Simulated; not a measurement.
# Mg2Ge (Fm-3m): energy less the reference against strain, fitted and tested on a withheld row

The database entry behind the starting cell differs from later determinations by our own check (0.1 to 0.3 % short, probably kX units), so it need not match the best structure at ambient conditions.

System: Mg2Ge (Fm-3m), 2 Mg and 1 Ge in the cell. From the study “Mg2Ge (Fm-3m): modes against uniaxial strain along [001]”.

Method: DFT PBEsol, scalar-relativistic, plane waves, PAW; PAW set soft_1. Settings shared by all rows: cutoff 420 eV, Gaussian occupations, smearing width 0.01 eV. The PAW files were made for PBE; the program adapts parts of them to the functional of the run, but their partial waves stay those of PBE, an approximation that was not tested in this session. Only the zone centre was solved, so an instability at another wavevector cannot show here.

Stress is positive in compression; energies are extrapolated to zero smearing, and E0 is that at rest; the edges not held and the atoms are relaxed in each cell; all runs use 12×12×12 k points and Gaussian smearing of 0.01 eV.

Results; the value marked ? is withheld:

```csv
strain (%),energy less the reference (meV/atom)
-4,11.79
-3,6.55
-2,2.88
-1,?
0,0.00
1,0.70
2,2.76
3,6.15
4,10.80
```

Q: Fit the rows given and predict the energy less the reference at strain = -1 %.

**Law.** Counted from rest, the energy starts with the square of the strain, and a cubic term holds the first anharmonic part. In symbols, E = c2 x² + c3 x³, x in %, with energy less the reference in meV/atom.

**Fit.** Least squares on 7 rows gives c2 = 0.70581 and c3 = -0.0076824.

| strain (%) | computed | fit | computed − fit |
| --- | --- | --- | --- |
| -4 | 11.79 | 11.785 | 0.005 |
| -3 | 6.55 | 6.560 | -0.010 |
| -2 | 2.88 | 2.885 | -0.005 |
| 1 | 0.70 | 0.698 | 0.002 |
| 2 | 2.76 | 2.762 | -0.002 |
| 3 | 6.15 | 6.145 | 0.005 |
| 4 | 10.80 | 10.801 | -0.001 |

The cubic term is negative, so stretching costs less than compression of the same size.

**Prediction.** At strain = -1 % the law predicts 0.713 meV/atom. The computed value is 0.72 meV/atom, within one unit of its last digit of the prediction. The row lies between fitted rows, so this is an interpolation. The miss is of the size of the rounding of the printed values.

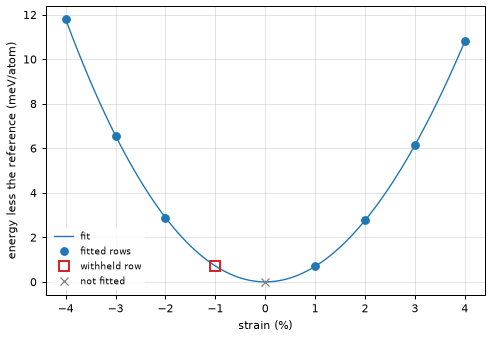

The rows, the fitted law and the withheld row.

Wall times in the study that this comes from, which may hold more runs than are used here (PBEsol, Mg2Ge, 3 atoms, cutoff 420 eV), all on 4 threads of Arm Neoverse V1, shared host:

| run | k-mesh | runs | wall time |
| --- | --- | --- | --- |
| cell relaxation | 10×10×10 | 1 | 4 s |
| cell relaxation | 12×12×12 | 9 | 3.5 to 12 s each |
| DFPT phonons | 12×12×12 | 9 | 16 to 44 s each |

[Logs are printed without paths, hosts, clocks, repeated set-up lines and the standing remarks that a program may print on its own settings, such as how far it seeks lower states.]

[Hosts, paths, dates, database ids (printed as entryN), source tags and the programs' standing remarks are cut or masked in the printed files.]
